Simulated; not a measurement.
# Dielectric response of CaF2 (110) films, part 7 of 7

How well do thin fluorite CaF2 (110) films screen a perpendicular field?

Plane-wave DFT, PBE, built-in PAW (the session's first sound run).

So far. Step 44 (The bulk crystal): The gap is 7.31 eV. Step 45 (Band edges against the vacuum, levels PBE): The program warns that the averaged potential varies by 0.19 eV in the slab's middle, which these edges carry as an error.

### Step 46. The bulk with HSE06, k-mesh 6×6×6

This step: plane-wave DFT, HSE06, built-in PAW.

System of this step: fluorite CaF2. Symmetry: Fm-3m, No. 225, cubic system. The conventional cell has a = 5.460 Å, b = 5.460 Å, c = 5.460 Å, α = 90.00°, β = 90.00°, γ = 90.00°. Ca has 8 F at 2.36 Å nearest. F has 4 Ca at 2.36 Å nearest. Farther neighbours and most contacts between anions are not listed.

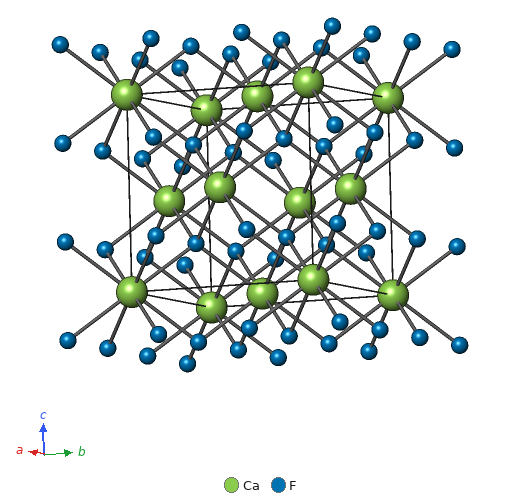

The cell of this step (calcium green, fluorine blue). Some periodic images of atoms are drawn too.

A hybrid functional removes part of the gap error, and is affordable in the small bulk cell.

Contents of input.yaml:

```yaml
crystal:
  lattice:
    - [0.0, 2.73, 2.73]
    - [2.73, 0.0, 2.73]
    - [2.73, 2.73, 0.0]
  atoms:
    - { symbol: Ca, position: [0.0, 0.0, 0.0] }
    - { symbol: F, position: [0.25, 0.25, 0.25] }
    - { symbol: F, position: [0.75, 0.75, 0.75] }
kpoints:
  mp_grid: { grid: [6, 6, 6] }
hamiltonian:
  xc: hse06
scf:
  occupations: { method: fixed }
  convergence: { dr2_threshold: 1.0e-08 }
output:
  eigenvalues: true
checkpoint:
  write: bulk-hse.run
  compress: false
  write_wavefunctions: false
```

Run with:

```sh
dft run input.yaml --threads 16 --pin off --max-ram 32768MiB --backend cpu --events-out ev --progress --plain --runs-dir out
```

Numbers of over 12 decimals in the logs are rounded to 6 here.

The log of the run:

```text
[...]
davidson cushion auto → on  (no smearing: the cushion is to keep the highest requested band from converging to the state above it; pin scf.eigensolver.cushion to override)
Crystal: 3 atoms, lattice volume = 40.693 Å³
Basis set: ecut = 420 eV, 821 PW (Γ)
Bands: 16, of which v1, the nominal top of the filled ones, is band 12 counted from 1 (11 counted from 0)
Symmetry: 48 space group operations
[...]
k-points: 16 of 216
[...]
SCF iter   1: F=—  HF=-3439.803315 eV  |F-HF|=—  |Δ(HF+E_count)|=         —  Δρ=5.91e-4  dr2=4.94e-5  ethr=1.77e-3  ⟨swp⟩=2.0  Hψ=1924  notcnv=0
[...]
SCF iter   2: F=-3439.803646 eV  HF=-3439.803561 eV  |F-HF|=8.47e-5  |Δ(HF+E_count)|=   2.46e-4  Δρ=2.65e-4  dr2=4.98e-6  ethr=2.06e-7  ⟨swp⟩=4.7  Hψ=922  notcnv=0
SCF 1 stopped early in 2 iterations: F = -3439.803646 eV  dr2 = 4.98e-6
[...]
Exchange kernel: α = 0.2500, screened, ω = 0.2079 Å⁻¹, Wigner–Seitz truncation, v(0) = 1046.4395 eV·Å³, q-mesh 6×6×6, nearest image of the exchange supercell L = 23.16 Å, pair-density grid 18×18×18, without the augmentation charges, whose exchange is taken in its separable form by FFT convolution over the k-point mesh (sized by the pseudopotential files, 24×24×24 at the most), smooth part of the exact exchange by density-matrix convolution
Frozen-core exchange: fock
SCF iter   1: F=—  HF=-3440.378866 eV  |F-HF|=—  |Δ(HF+E_count)|=         —  Δρ=9.65e-3  dr2=4.71e-2  ethr=2.08e-7  ⟨swp⟩=7.8  Hψ=1500  notcnv=0
[...]
SCF iter   7: F=-3440.370484 eV  HF=-3440.370484 eV  |F-HF|=4.99e-9  |Δ(HF+E_count)|=   3.43e-5  Δρ=1.12e-5  dr2=3.05e-7  ethr=9.54e-10  ⟨swp⟩=5.1  Hψ=1125  notcnv=0
SCF 2 stopped early in 7 iterations: F = -3440.370484 eV  dr2 = 3.05e-7
[...]
hybrid outer 1: dexx = +9.803e-3 eV, tail = 1.43e-5 eV
[...]
Frozen-core exchange: fock
SCF iter   1: F=—  HF=-3440.370645 eV  |F-HF|=—  |Δ(HF+E_count)|=         —  Δρ=7.53e-5  dr2=1.70e-6  ethr=2.98e-7  ⟨swp⟩=3.2  Hψ=696  notcnv=0
[...]
SCF iter   3: F=-3440.370644 eV  HF=-3440.370644 eV  |F-HF|=3.58e-9  |Δ(HF+E_count)|=   1.85e-7  Δρ=3.74e-6  dr2=4.91e-9  ethr=1.43e-10  ⟨swp⟩=4.5  Hψ=815  notcnv=0
SCF 3 converged in 3 iterations: F = -3440.370644 eV  dr2 = 4.91e-9
hybrid outer 2: dexx = +2.884e-7 eV, tail = 1.64e-8 eV, Δε = 9.98e-4 eV (about 3.55e-5 eV left of the loop's levels)
hybrid SCF converged: 2 outer / 10 inner (+2 warm-up), last move |dexx| = 2.88e-7 eV, tail = 1.64e-8 eV
[...]
Free energy (F): -3440.370644 eV
Frozen-core exchange: fock
[...]
Internal energy: -3440.370644 eV  (E = F + TS)
E sigma→0 (E₀):  -3440.370644 eV
Fermi energy:    1.725767 eV
[...]
--- Band table (eV; the first three rows and the last of 16) ---
  k-point 0: bands = [... 8 lower, -0.4672, 1.4586, 1.4586, 1.4586, 11.1022, 13.5369, 13.5369, 15.8086]
  k-point 1: bands = [... 8 lower, -0.2431, 1.1611, 1.3321, 1.3321, 11.7861, 13.5909, 13.5909, 15.5433]
  k-point 2: bands = [... 8 lower, 0.1899, 0.6529, 1.0415, 1.0415, 13.1191, 13.7031, 13.7031, 15.1924]
  k-point 15: bands = [... 8 lower, 0.3017, 0.9876, 1.4227, 1.6611, 12.4338, 14.1085, 14.3098, 14.7206]
```

Elapsed: 2 s, on 16 threads of Arm Neoverse V1, shared host; peak memory 1.1 GiB.

This step gave:

```
gap on the k-mesh : 9.376 eV
```

The gap is 9.38 eV.

### Step 47. Band edges against the vacuum, levels HSE06

This step: plane-wave DFT, PBE, built-in PAW; band edges against the vacuum, bulk levels by HSE06.

System of this step: CaF2 (110), 12 units. The cell holds 36 atoms: 12 Ca and 24 F. Cell: a = 3.861 Å, b = 5.460 Å, c = 39.234 Å, α = 90.0°, β = 90.0°, γ = 90.0°. It derives from CaF2 (fluorite CaF2). Vacuum lies along c.

The same line-up with the hybrid's levels.

Contents of align.yaml:

```yaml
surface:
  bulk: { run: bulk.run, levels_from: { run: bulk-hse.run } }
  slab: { run: end12.run, axis: 3 }
  face: plus
  period: 1.9304
```

Run with:

```sh
dft align-bands align.yaml -- --threads 16 --pin off
```

The log of the run:

```text
plus face
ionisation energy 8.786 eV
electron affinity -0.590 eV
  bulk: levels by hse06 on the potential of pbe; from 18.65 to 20.58 Å its average varies by 0.1889 eV and climbs by -0.0000; the bulk's density to 1.78 % (its layers are strained against the bulk's: take a thicker slab or side, or run the bulk at their strain)
  vacuum: slopes by 0.0001 eV/Å; line-up 7.3186 eV
  of the bulk's run: of the levels' run: its band edges are its mesh's, and a band can turn off it. A run with kpoints.band_path: { path: [VBM, CBM], npoints: 1 } finds the zone's; its band edges are of a coarser mesh than the slab's or the interface's, whose density can shift them: a run under levels_from is taken as it is
[...]
```

Wall time 0.09 s (16 threads).

Numbers from this step:

```yaml
ionisation_energy: 8.786 eV
electron_affinity: -0.5902 eV
```

Check by hand: ionisation energy less affinity, 8.79 − (-0.59) = 9.38 eV, is the bulk gap at this level.

The program warns that the averaged potential varies by 0.19 eV in the slab's middle, which these edges carry as an error.

### Step 48. The same run with other settings

This step: plane-wave DFT, PBE, built-in PAW.

System of this step: CaF2 (110), 4 units. The cell holds 12 atoms: 4 Ca and 8 F. Cell: a = 3.861 Å, b = 5.460 Å, c = 23.791 Å, α = 90.0°, β = 90.0°, γ = 90.0°. It derives from CaF2 (fluorite CaF2). Vacuum lies along c.

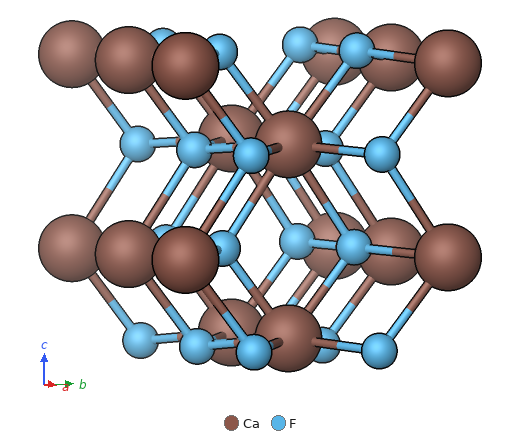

The cell of this step (calcium brown, fluorine blue). 2×1×1 cells are drawn. Some periodic images of atoms are drawn too.

A run with a changed input: it repeats the earlier run at 0.05 V/Å, 4 units with accuracy to high, scf.mixing.algorithm to anderson, scf.mixing.beta to 0.3 and scf.mixing.ndim to 2.

Contents of input.yaml:

```yaml
crystal:
  lattice:
    - [3.86080303, 0.0, 0.0]
    - [0.0, 5.46, 0.0]
    - [0.0, 0.0, 23.7912045379]
  atoms:
    - { symbol: Ca, position: [0.5, 0.5, 0.3843058195] }
    - { symbol: F, position: [0.0, 0.7386249793, 0.3756253776] }
    - { symbol: F, position: [0.0, 0.2613750207, 0.3756253776] }
    - { symbol: Ca, position: [0.0, 0.0, 0.4534064193] }
    - { symbol: F, position: [0.5, 0.2494236391, 0.459965685] }
    - { symbol: F, position: [0.5, 0.7505763609, 0.459965685] }
    - { symbol: Ca, position: [0.5, 0.5, 0.5465935882] }
    - { symbol: F, position: [0.0, 0.7494236523, 0.5400343062] }
    - { symbol: F, position: [0.0, 0.2505763477, 0.5400343062] }
    - { symbol: Ca, position: [0.0, 0.0, 0.6156941828] }
    - { symbol: F, position: [0.5, 0.2386249716, 0.6243746263] }
    - { symbol: F, position: [0.5, 0.7613750284, 0.6243746263] }
kpoints:
  mp_grid: { grid: [8, 6, 1] }
hamiltonian:
  xc: pbe
scf:
  occupations: { method: fixed }
  convergence: { dr2_threshold: 1.0e-10 }
  mixing: { algorithm: anderson, beta: 0.3, ndim: 2 }
efield:
  axis: 3
  dipole_correction: true
  ramp_position: 0.97
  ramp_width: 0.06
  amplitude: 0.05
output:
  write_potential: true
  write_density: true
  volumetric_format: npy
accuracy: high
```

Run with:

```sh
dft run input.yaml --threads 16 --pin off --max-ram 32768MiB --backend cpu --events-out ev --progress --plain --runs-dir out
```

The log of the run:

```text
[...]
Crystal: 12 atoms, lattice volume = 501.518 Å³
Basis set: ecut = 420 eV, 9829 PW (Γ)
Bands: 60, of which v1, the nominal top of the filled ones, is band 48 counted from 1 (47 counted from 0)
Symmetry: 4 space group operations
k-points: 20 of 48
[...]
SCF iter   1: F=—  HF=-13764.453005 eV  |F-HF|=—  |Δ(HF+E_count)|=         —  Δρ=6.54e-2  dr2=2.20e1  ethr=3.10e-3  p=0.050 e·Å  D=1.79e-2 V/Å  ΔV_dip=-0.43 eV  dr2_dipole=4.00e-4  V_vac-E_F(+/−)=13.71/13.05 eV  ⟨swp⟩=7.2  Hψ=4154  notcnv=0  defer=190
[...]
SCF iter  22: F=-13757.729921 eV  HF=-13757.729921 eV  |F-HF|=5.46e-11  |Δ(HF+E_count)|=  1.84e-10  Δρ=1.86e-7  dr2=8.18e-11  ethr=1.00e-12  p=0.027 e·Å  D=9.72e-3 V/Å  ΔV_dip=-0.23 eV  dr2_dipole=1.43e-15  V_vac-E_F(+/−)=7.17/6.32 eV  ⟨swp⟩=28.5  Hψ=7238  notcnv=0
SCF 1 converged in 22 iterations: F = -13757.729921 eV  dr2 = 8.18e-11
[...]
SCF converged after 22 iterations
[...]
Free energy (F): -13757.729921 eV
[...]
Internal energy: -13757.729921 eV  (E = F + TS)
E sigma→0 (E₀):  -13757.729921 eV
Fermi energy:    -3.308514 eV
Dipole field:    D = 0.009719 V/Å  (p = 0.026937 e·Å, saw-weighted, corrected)
Work function:   not extracted (applied field tilts the vacuum); planar V_es + V_field profile in the machine report
[...]
--- Band table (eV; the first three rows and the last of 20) ---
  k-point 0: bands = [... 44 lower, -4.1442, -4.0376, -3.4354, -3.3085, 2.2937, 2.5965, 3.4362, 4.1455, ... 8 higher]
  k-point 1: bands = [... 44 lower, -4.1656, -4.0566, -3.5811, -3.4544, 2.4396, 2.7318, 3.5842, 4.2338, ... 8 higher]
  k-point 2: bands = [... 44 lower, -4.1766, -4.0817, -3.9321, -3.8069, 2.8259, 3.0997, 4.0048, 4.1994, ... 8 higher]
  k-point 19: bands = [... 44 lower, -4.1238, -4.0880, -4.0445, -3.9805, 4.3926, 4.4678, 4.4844, 4.5837, ... 8 higher]
```

The job ended after 9.1 s (16 threads; peak memory 2.5 GiB; 2.2 min of CPU time).

This step gave:

- gap on the k-mesh: 5.602 eV
- dipole along the normal: 0.02694 e·Å

```csv
quantity,this run,earlier run,difference
dipole along the normal (e·Å),0.02694,0.02694,-5.9e-6
gap on the k-mesh (eV),5.602,5.603,-9.4e-4
```

Nothing in the table moves by 0.01 in its unit (for the dipole 0.5 % and 5e-5 e·Å). The run took 22 SCF cycles against 12.

### Step 49. The same run with other settings

Another changed input: it repeats the earlier run at 0.05 V/Å, 4 units with basis.xc_grid to 3, scf.mixing.algorithm to msr1 and scf.mixing.beta to 0.7.

Edit input.yaml of step 48 so:

```diff
@@ -25,3 +25,3 @@
   convergence: { dr2_threshold: 1.0e-10 }
-  mixing: { algorithm: anderson, beta: 0.3, ndim: 2 }
+  mixing: { algorithm: msr1, beta: 0.7 }
 efield:
@@ -36,2 +36,3 @@
   volumetric_format: npy
-accuracy: high
+basis:
+  xc_grid: 3
```

The log of the run:

```text
[...]
Crystal: 12 atoms, lattice volume = 501.518 Å³
Basis set: ecut = 420 eV, 9829 PW (Γ), exchange–correlation on 81×120×480 points (27 copies of the dense FFT grid, shifted against one another)
Bands: 60, of which v1, the nominal top of the filled ones, is band 48 counted from 1 (47 counted from 0)
Symmetry: 4 space group operations
k-points: 20 of 48
[...]
SCF iter   1: F=—  HF=-13764.452647 eV  |F-HF|=—  |Δ(HF+E_count)|=         —  Δρ=6.54e-2  dr2=2.20e1  ethr=3.10e-3  p=0.050 e·Å  D=1.79e-2 V/Å  ΔV_dip=-0.43 eV  dr2_dipole=4.00e-4  V_vac-E_F(+/−)=13.71/13.05 eV  ⟨swp⟩=7.2  Hψ=4154  notcnv=0  defer=190
[...]
SCF iter  12: F=-13757.729671 eV  HF=-13757.729671 eV  |F-HF|=1.07e-10  |Δ(HF+E_count)|=   5.32e-9  Δρ=1.18e-7  dr2=3.85e-11  ethr=1.00e-12  p=0.027 e·Å  D=9.72e-3 V/Å  ΔV_dip=-0.23 eV  dr2_dipole=1.61e-13  V_vac-E_F(+/−)=7.17/6.32 eV  ⟨swp⟩=34.8  Hψ=8221  notcnv=0
SCF 1 converged in 12 iterations: F = -13757.729671 eV  dr2 = 3.85e-11
[...]
SCF converged after 12 iterations
Free energy (F): -13757.729671 eV
[...]
Internal energy: -13757.729671 eV  (E = F + TS)
E sigma→0 (E₀):  -13757.729671 eV
Fermi energy:    -3.308533 eV
Dipole field:    D = 0.009719 V/Å  (p = 0.026937 e·Å, saw-weighted, corrected)
Work function:   not extracted (applied field tilts the vacuum); planar V_es + V_field profile in the machine report
[...]
--- Band table (eV; the first three rows and the last of 20) ---
  k-point 0: bands = [... 44 lower, -4.1442, -4.0377, -3.4355, -3.3085, 2.2930, 2.5957, 3.4573, 4.1484, ... 8 higher]
  k-point 1: bands = [... 44 lower, -4.1657, -4.0566, -3.5812, -3.4544, 2.4390, 2.7310, 3.6057, 4.2347, ... 8 higher]
  k-point 2: bands = [... 44 lower, -4.1766, -4.0818, -3.9322, -3.8069, 2.8252, 3.0988, 4.0260, 4.1999, ... 8 higher]
  k-point 19: bands = [... 44 lower, -4.1238, -4.0880, -4.0445, -3.9806, 4.3924, 4.4677, 4.4844, 4.5833, ... 8 higher]
```

Wall time 7.8 s (16 threads); peak memory 2.6 GiB.

```csv
quantity,this run,earlier run,difference
dipole along the normal (e·Å),0.02694,0.02694,-5.5e-6
gap on the k-mesh (eV),5.602,5.603,-0.0015
```

Nothing in the table moves by 0.01 in its unit (for the dipole 0.5 % and 5e-5 e·Å).

### Step 50. Outcome

| Quantity | Value |
| --- | --- |
| electronic ε from the thickness series | 2.27 |
| static ε from the thickness series | 9.82 |
| local electronic ε, middle of 12 units | 2.27 |
| ionisation energy, levels by PBE | 7.18 eV |
| electron affinity, levels by PBE | -0.132 eV |
| ionisation energy, levels by HSE06 | 8.79 eV |
| electron affinity, levels by HSE06 | -0.590 eV |

**Reading.** The films give an electronic ε of 2.27 and a static ε of 9.82. The slope of the series and the field inside the thickest film give 2.27 and 2.27, in agreement. Ions raise ε from 2.27 to 9.82. HSE06 levels deepen the valence edge by 1.61 eV on the same PBE surface dipole. The bulk conduction edge lies above the vacuum level: a negative electron affinity. The alignment warns that the averaged potential still varies by 0.19 eV in the slab's middle, which the band edges carry as an error. The in-plane lattice constants are held at typed bulk values. Semilocal functionals tend to overestimate the electronic ε a little.

Comparison with the measured values:

| quantity | measured | PBE, slope of the films |
| --- | --- | --- |
| static dielectric constant (real relative permittivity at 29.25 GHz, 15 K) | 6.483 | 9.82 (+51.5 %) |

Measured values from arxiv:1209.0110 (2012).

**Verdict.** The static dielectric constant is off by +51.5 %: a clear miss. The grades are ours: good and fair within 10 and 25 % for the static dielectric constant. Zero-point motion and thermal motion (measured at up to 15 K) are not in the computed static dielectric constant.

[Logs are printed without paths, hosts, clocks, repeated set-up lines and the standing remarks that a program may print on its own settings, such as how far it seeks lower states.]

[Hosts, paths, dates, database ids (printed as entryN), source tags and the programs' standing remarks are cut or masked in the printed files.]

[Maps of the electrostatic potential energy from the program leave out the sawtooth potential of an applied field or a dipole correction, so their vacuum need not be flat; planar profiles and work functions include it.]
